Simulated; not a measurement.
# H_O in Al2O3 (R-3c), charge −1, part 2 of 2

How does the lattice of Al2O3 (R-3c) respond to H_O at charge −1, and which states lie at the filling edge? The model is a cell of 80 host atoms with 1 O taken out and 1 H put in.

Plane-wave PAW DFT, PBEsol; relaxation and single points of a defect supercell at fixed charge in a uniform background.

So far: Starting point; Relaxing the atoms, PBEsol.

### 2. Relaxing the atoms, PBEsol (continued)

Level of this step: plane-wave PAW DFT, PBEsol; relaxation of all atoms of a defect supercell at fixed charge in a uniform background.

Relaxation path:

| step | energy less that of the first step (eV) | largest force component (eV/Å) |
| --- | --- | --- |
| 1 | 0.0000 | 1.8360 |
| 2 | -1.3330 | 1.0153 |
| 3 | -2.1145 | 0.5797 |
| 4 | -2.4254 | 0.7938 |
| 5 | -2.7588 | 0.6396 |
| 6 | -2.7799 | 0.9481 |
| 7 | -2.8986 | 0.2965 |
| 8 | -2.9143 | 0.1577 |
| 9 | -2.9104 | 0.1876 |
| 10 | -2.9230 | 0.0515 |
| 11 | -2.9247 | 0.0599 |
| 12 | -2.9250 | 0.0473 |
| 13 | -2.9255 | 0.0122 |
| 14 | -2.9255 | 0.0122 |

Relaxation step 9 was tried and not accepted.

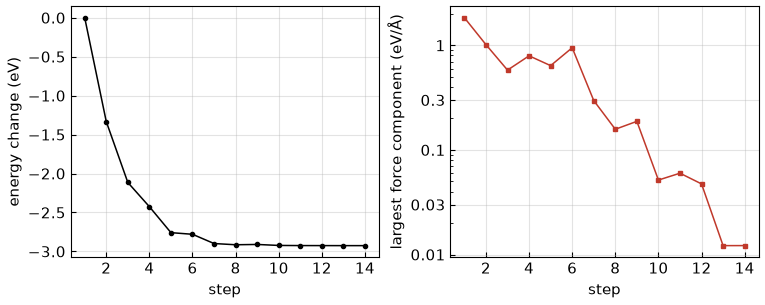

Energy and largest force along the relaxation.

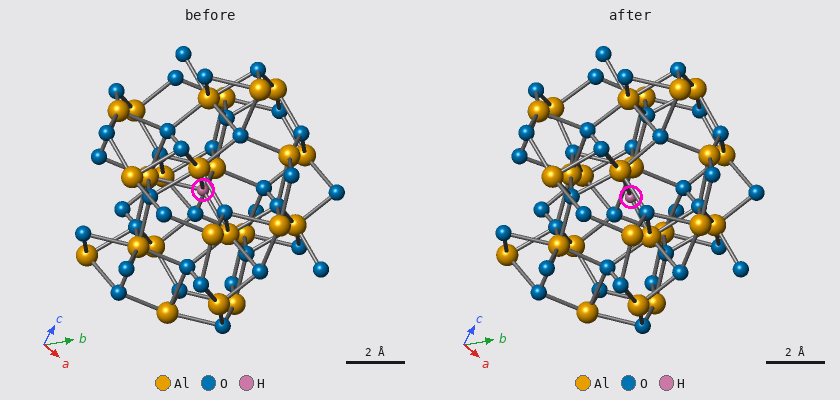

Before and after: the atoms that start within 5 Å of the centre. H49, which moves most, is ringed if it is among them.

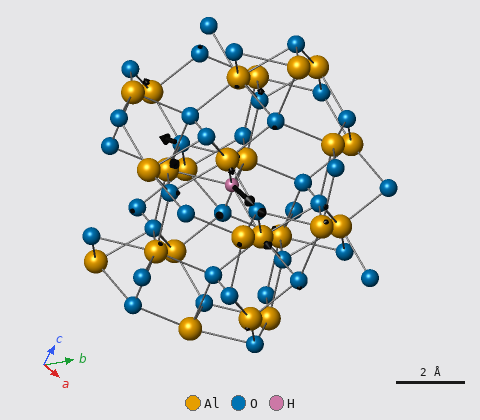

Displacements in the relaxation from the typed sites near the centre, exaggerated, the mean shift taken out; the longest in the cell stands for 0.61 Å.

The atoms that moved most (Å, from the sites as typed, ahead of the random displacement, the mean shift of all atoms taken out):

| atom | dx | dy | dz | length |
| --- | --- | --- | --- | --- |
| H49 | 0.279 | 0.180 | 0.510 | 0.608 |
| O18 | -0.019 | -0.115 | -0.278 | 0.302 |
| Al53 | -0.198 | 0.039 | -0.050 | 0.208 |
| O58 | 0.066 | -0.002 | 0.153 | 0.167 |
| Al41 | 0.080 | 0.077 | 0.113 | 0.158 |
| O47 | -0.028 | 0.041 | -0.104 | 0.116 |
| Al14 | -0.053 | -0.074 | -0.054 | 0.106 |
| Al54 | 0.051 | 0.085 | 0.032 | 0.104 |

The largest force component ends at 0.0122 eV/Å, within the tolerance of 0.02 eV/Å. The energy fell by 2.93 eV, counted from the randomly displaced start.

Neighbours of H49 at the end:

| atom | distance (Å) |
| --- | --- |
| Al41 | 1.552 |
| Al54 | 1.680 |
| O58 | 2.201 |
| Al2 | 2.311 |
| Al53 | 2.367 |
| O80 | 2.395 |
| O65 | 2.402 |
| O57 | 2.529 |

### 3. Single point on the relaxed structure

The relaxed structure is kept and the sampling changed to a 2×2×2 shifted mesh. This run also reports how far each state near the gap is spread.

The sampling is now a 2×2×2 shifted mesh.

The input, qm1.point/input.yaml:

```yaml
crystal:
  checkpoint: "../qm1.relax.run"
  host: checkpoint
total_charge: -1
basis:
  ecutwfc: 420
  xc_grid: 2
hamiltonian:
  xc: pbesol
kpoints:
  mp_grid: { grid: [2, 2, 2], shift: [0.5, 0.5, 0.5] }
scf:
  occupations: { method: fermi_dirac, width: 0.01 }
  max_iter: 60
output:
  forces: true
  eigenvalues: true
  charged_corrections:
    epsilon: [3.3, 3.3, 3.26]
    static_epsilon: [9.72, 9.72, 11.81]
    defect_position: [0.625, 0.278073, 0.471927]
  eigenstates: { localisation: true }
  populations: true
  band_densities: [{ bands: [v1, v1] }, { bands: [c1, c1] }]
  write_density: true
  write_potential: true
  volumetric_format: npy
checkpoint:
  read: "../qm1.relax.run"
  write: "../qm1.point.run"
  compress: false
  write_wavefunctions: false
  write_every: 100000
```

Run with:

```console
$ dft run input.yaml --threads 8 --pin off --max-ram 22609MiB --backend cpu --events-out ev --progress --plain --runs-dir out
```

Numbers of over 12 decimals in the logs are rounded to 6 here.

The program printed:

```text
[...]
crystal.checkpoint: the structure is that of <dir>, a `relax` run, at its step 14: its result, under pbesol at a charge of -1 e; 80 atoms read, 0 with a starting moment; crystal.structure_sha256 for this input is
[...]
Crystal: 80 atoms, lattice volume = 684.980 Å³
Basis set: ecut = 420 eV, 13367 PW (Γ), exchange–correlation on 144×144×144 points (8 copies of the dense FFT grid, shifted against one another)
Bands: 270, of which v1, the nominal top of the filled ones, is band 190 counted from 1 (189 counted from 0)
Symmetry: 1 space group operations
[...]
k-points: 4 of 8 (time reversal used)
[...]
SCF iter   6: F=-43266.772509 eV  HF=-43266.772509 eV  |F-HF|=1.55e-8  |Δ(HF+E_count)|=   7.87e-7  Δρ=3.97e-6  dr2=9.25e-8  ethr=2.63e-11  ⟨swp⟩=15.8  Hψ=9009  notcnv=0
SCF 1 converged in 6 iterations: F = -43266.772509 eV  dr2 = 9.25e-8
[...]
SCF converged after 6 iterations
Free energy (F): -43266.772509 eV
[...]
Internal energy: -43266.772509 eV  (E = F + TS)
E sigma→0 (E₀):  -43266.772509 eV
Fermi energy:    13.330141 eV
[...]
--- Forces (eV/Å), atoms counted from 1 ---
  atom   1  Al     0.01734708    -0.02518483     0.04046004
  atom   2  Al     0.13248939    -0.08247963     0.07309055
  [... 13 atoms left out ...]
  atom  16  O      0.01471562    -0.11252608     0.00055724
  [... 24 atoms left out ...]
  atom  41  Al     0.01089859    -0.00377936    -0.00463772
  [... 3 atoms left out ...]
  atom  45  O      0.02437810     0.01382167    -0.03466609
  [... 3 atoms left out ...]
  atom  49  H      0.01987304     0.02918383    -0.07920110
  [... 3 atoms left out ...]
  atom  53  Al    -0.13433549     0.06318870     0.10671009
  atom  54  Al    -0.03546463     0.04772381    -0.08001293
  [... 2 atoms left out ...]
  atom  57  O     -0.01767685    -0.01496856     0.03823153
  atom  58  O      0.02805980    -0.00521790     0.05990989
  [... 21 atoms left out ...]
  atom  80  O      0.04661203    -0.01112082     0.02392594
  max |Σ_I F_I| component: 6.19e-5 eV/Å
[...]
F Makov-Payne    = n/a  (the rows are of the electrons' constant alone; dft place-levels tells what screens the charge)
[...]
--- Band table (eV) ---
[...]
[... further k-points left out ...]
--- Löwdin populations: 80 sites ---
  site symbol       q [e]
     0     Al      1.7448
     1     Al      2.2166
  [... 13 atoms left out ...]
    15      O      6.7819
  [... 24 atoms left out ...]
    40     Al      1.8511
  [... 3 atoms left out ...]
    44      O      6.7818
  [... 3 atoms left out ...]
    48      H      1.2249
  [... 3 atoms left out ...]
    52     Al      2.0479
    53     Al      1.8008
  [... 2 atoms left out ...]
    56      O      6.7794
    57      O      6.8022
  [... 21 atoms left out ...]
    79      O      6.7821
  spilling = 0.008280 (of n_electrons = 380.000000)
--- Band densities, each state counted as filled ---
  window                                       electrons  max residual (eV)  cut levels
  bands: [v1, v1]                               2.000000             1.6e-9           0
  bands: [c1, c1]                               2.000000             1.3e-4           0
```

Elapsed: 35 s, on 8 threads of Arm Neoverse V2, shared host; peak memory 3.6 GiB.

In the SCF lines HF is the Harris–Foulkes energy and dr2 the Hartree energy of the density residual, in eV; the loop may stop once dr2 is under the threshold and the program's other checks hold. Hψ counts applications of the Hamiltonian.

Under PBEsol at a 2×2×2 shifted mesh the largest force component on this structure is 0.13 eV/Å, so it isn't at rest in these settings.

States next to the filling edge at the first k-point, on the run's own zero (eigenstates.tsv). The participation number counts the atoms that a state is spread over, of 80; bands count from 0.

| spin | band | energy (eV) | occupation | participation | largest share on | share |
| --- | --- | --- | --- | --- | --- | --- |
| both | 184 | 7.204 | 2.00 | 42.4 | O59 | 0.05 |
| both | 185 | 7.247 | 2.00 | 37.9 | O37 | 0.06 |
| both | 186 | 7.374 | 2.00 | 44.7 | O80 | 0.05 |
| both | 187 | 7.468 | 2.00 | 12.9 | O18 | 0.21 |
| both | 188 | 7.609 | 2.00 | 13.5 | H49 | 0.18 |
| both | 189 | 12.655 | 2.00 | 8.0 | Al2 | 0.24 |
| both | 190 | 13.961 | 0.00 | 77.7 | Al2 | 0.02 |
| both | 191 | 14.821 | 0.00 | 12.3 | H49 | 0.21 |
| both | 192 | 15.060 | 0.00 | 21.0 | H49 | 0.12 |
| both | 193 | 15.510 | 0.00 | 59.3 | H49 | 0.06 |
| both | 194 | 16.327 | 0.00 | 65.9 | Al12 | 0.03 |

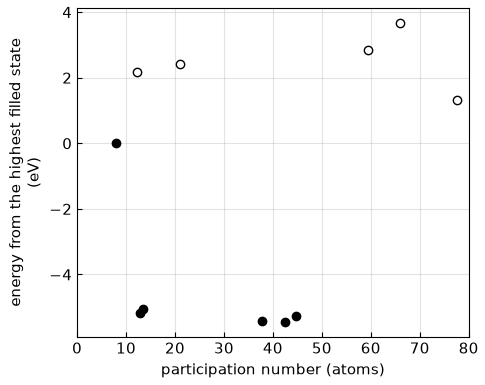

States next to the filling edge at the first k-point: energy against spread. Filled marks are occupied, open marks empty.

Under PBEsol at the first k-point of a 2×2×2 shifted mesh, the highest filled state is spread over 8 of 80 atoms, and the lowest empty one, 1.31 eV above it, is spread over 78 of 80 atoms.

Löwdin populations of the atoms near the centre, and their excess over far atoms of the same element, which can also hold differences between inequivalent host sites (the log counts sites from 0):

| atom | distance from the centre (Å) | electrons | excess |
| --- | --- | --- | --- |
| H49 | 0.61 | 1.225 | - |
| Al2 | 1.80 | 2.217 | 0.472 |
| Al53 | 1.92 | 2.048 | 0.303 |
| Al54 | 1.96 | 1.801 | 0.056 |
| Al41 | 2.00 | 1.851 | 0.107 |
| O80 | 2.48 | 6.782 | -0.002 |
| O16 | 2.56 | 6.782 | -0.002 |
| O57 | 2.69 | 6.779 | -0.004 |

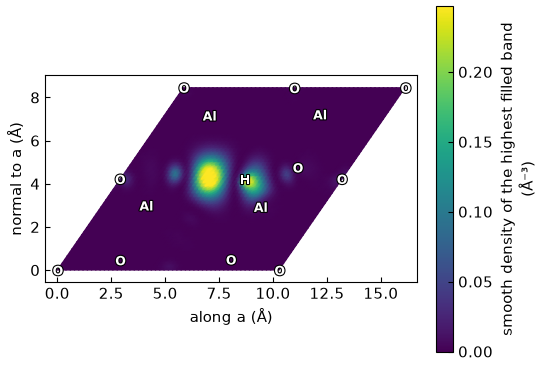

Smooth density of the highest filled band in the ac plane at fractional y = 0.278, through the centre, with atoms of Al and O and H within 0.45 Å of it.

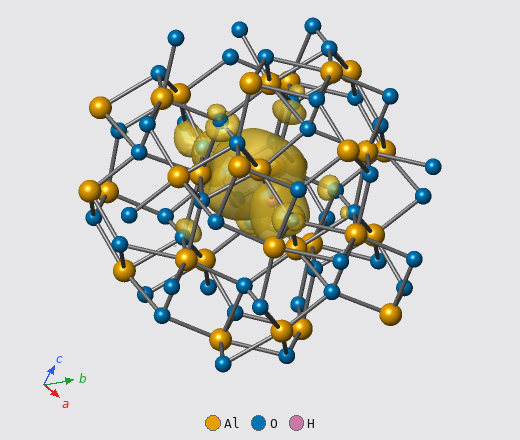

Surface of smooth density of the highest filled band = 0.029 Å⁻³, which holds about 70 % of the integral of its size. Atoms within 5.5 Å of the centre are drawn.

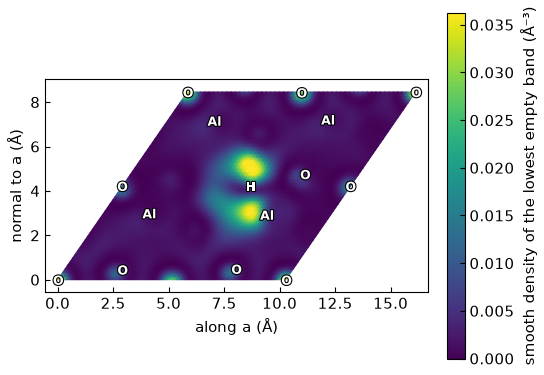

Smooth density of the lowest empty band in the ac plane at fractional y = 0.278, through the centre, with atoms of Al and O and H within 0.45 Å of it.

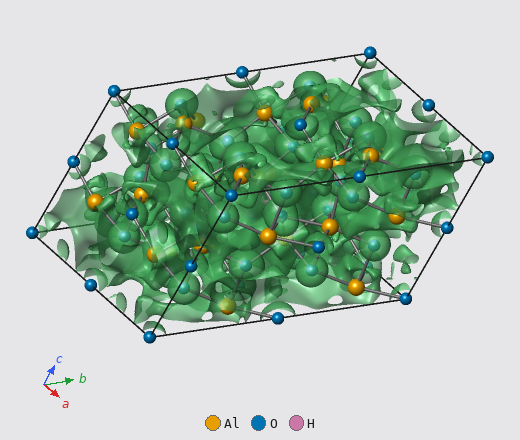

Surface of smooth density of the lowest empty band = 0.0024 Å⁻³, which holds about 70 % of the integral of its size. Bonds to atoms that aren't drawn are left out.

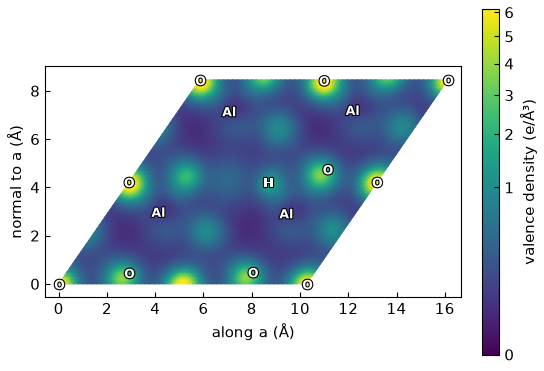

Valence density in the ac plane at fractional y = 0.278, through the centre, with atoms of Al and O and H within 0.45 Å of it. It is the smooth field of the valence electrons, not physical close to the nuclei. The colour scale is stretched toward low values.

From the caveats of place-levels on the PBEsol run of this state at a 2×2×2 shifted mesh, each cut to its opening words:

- charge −1: its displacements don't fall off away from the defect: farther atoms stand 0.026 Å off the host's places

### 4. What came out

```
charge                                                                 : −1
total moment                                                           : none, the run has no spin polarisation
energy gained in the first finished relaxation of this state as set up : 2.93 eV, from the randomly displaced start
largest displacement from the ideal sites                              : 0.61 Å
neighbours of H49                                                      : Al 1.55, Al 1.68, O 2.20, Al 2.31, Al 2.37, O 2.39, O 2.40 Å
correction by place-levels, image charge and alignment (PBEsol)        : 0.32 eV
move of H49 off its site                                               : 0.61 Å
highest filled state at the first k-point                              : spread over 8 of 80 atoms
lowest empty state at the first k-point                                : 1.31 eV above it, spread over 78 of 80 atoms
```

At charge −1 the cell relaxes by 2.93 eV from its start (a figure that depends in part on that start) in its first finished relaxation; after the last one (PBEsol) atoms stand up to 0.61 Å from the ideal sites; at the first k-point the highest filled state is spread over 8 of 80 atoms and the lowest empty one lies 1.31 eV above it. place-levels (PBEsol) holds charge −1 at 0 μB, and puts (0/−1) at 5.94 eV above the valence top, with a gap of 6.03 eV. The energy fell by 2.926 eV from the randomly displaced start; against the sites as typed, H49 ends farthest off, by 0.61 Å, once the mean shift is taken out. H49 ends 0.61 Å from where it was put, so the defect's name tells the start alone. Against a neutral run at the same places, place-levels reads the difference in charge as narrow (1.10 Å where it is widest against the cell, wide from 1.36 Å); the carrier so read can be that of either run. What this leaves open: PBEsol makes the gap too small and tends to spread out bound carriers; force components of up to 0.13 eV/Å remain in a run at the final settings.

[Logs are printed without paths, hosts, clocks, repeated set-up lines and the standing remarks that a program may print on its own settings, such as how far it seeks lower states.]

[Hosts, paths, dates, database ids (printed as entryN), source tags and the programs' standing remarks are cut or masked in the printed files.]

[A defect's name tells the site on which it was built; relaxed atoms can leave that site.]

[For some hosts the program warned that the k-mesh of the response run may be too coarse for force constants and the static dielectric constant; such warnings are not shown here.]
